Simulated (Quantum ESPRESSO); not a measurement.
The system is SrCl2, space group Fm-3m.

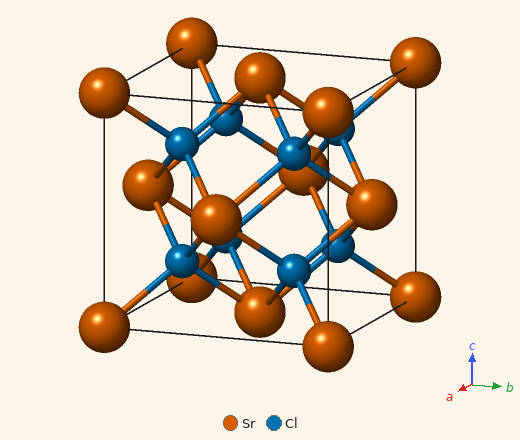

The structure (strontium orange, chlorine blue). Some periodic images of atoms are drawn too.

The structure is cubic, space group Fm-3m (No. 225). The conventional cell has a = 6.799 Å, b = 6.799 Å, c = 6.799 Å, α = 90.00°, β = 90.00°, γ = 90.00°. Nearest to Sr lie 8 Cl at 2.94 Å. Cl has 4 Sr at 2.94 Å nearest. Farther neighbours and most contacts between anions are not listed.

```
Sr Cl
1.0
     0.00000    3.39944    3.39944
     3.39944    0.00000    3.39944
     3.39944    3.39944    0.00000
Sr Cl
1 2
Direct
  0.00000 0.00000 0.00000
  0.25000 0.25000 0.25000
  0.75000 0.75000 0.75000
```

Computed with Quantum ESPRESSO 7.5: DFT LDA, scalar-relativistic, plane waves, PseudoDojo norm-conserving pseudopotentials. Settings: cutoff 68 Ry, 6×6×6 k-mesh, fixed occupations, acoustic sum rule “simple”.

Degenerate modes summed, no LO-TO term.

Question: Predict the infrared spectrum.

3 atoms give 6 optical modes at Γ; symmetry groups them and decides which can show, and 1 distinct line is stronger than 1 % of the strongest. The crystal has an inversion centre, so only odd (u) modes absorb infrared light. The infrared spectrum is led by the line at 155 cm⁻¹ (T1u).

Infrared lines, with heights relative to the strongest:

```csv
position (cm⁻¹),lines merged,label,"IR intensity, relative"
155,3,T1u,100
192,3,T2g,0.0
```

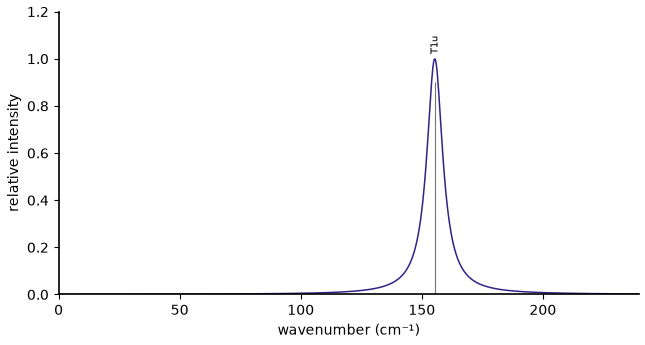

The infrared spectrum, broadened with Lorentzians of width 8 cm⁻¹; bars mark the lines.

Measured cost of this study's runs, whether or not they are used above (LDA, SrCl2, 3 atoms, k-mesh 6×6×6, cutoff 68 Ry), on shared hosts:

| program | run | hardware | wall time |
| --- | --- | --- | --- |
| Quantum ESPRESSO's pw.x | SCF | 4 MPI ranks of Arm Neoverse V2 | 6.2 s |
| Quantum ESPRESSO's ph.x | phonons by linear response | 4 MPI ranks of Arm Neoverse V2 | 2.2 min |
| Quantum ESPRESSO's dynmat.x | zone-centre modes, IR and Raman | 1 thread of Arm Neoverse V2 | 0.48 s |

Each time is that of one step. Some steps read the files of earlier runs, which need not all be listed here.

[Host names and launcher messages were left out of these logs when they were recorded.]

[Logs are printed without paths, hosts, clocks, repeated set-up lines and the standing remarks that a program may print on its own settings, such as how far it seeks lower states.]

[Hosts, paths, dates, database ids (printed as entryN), source tags and the programs' standing remarks are cut or masked in the printed files.]
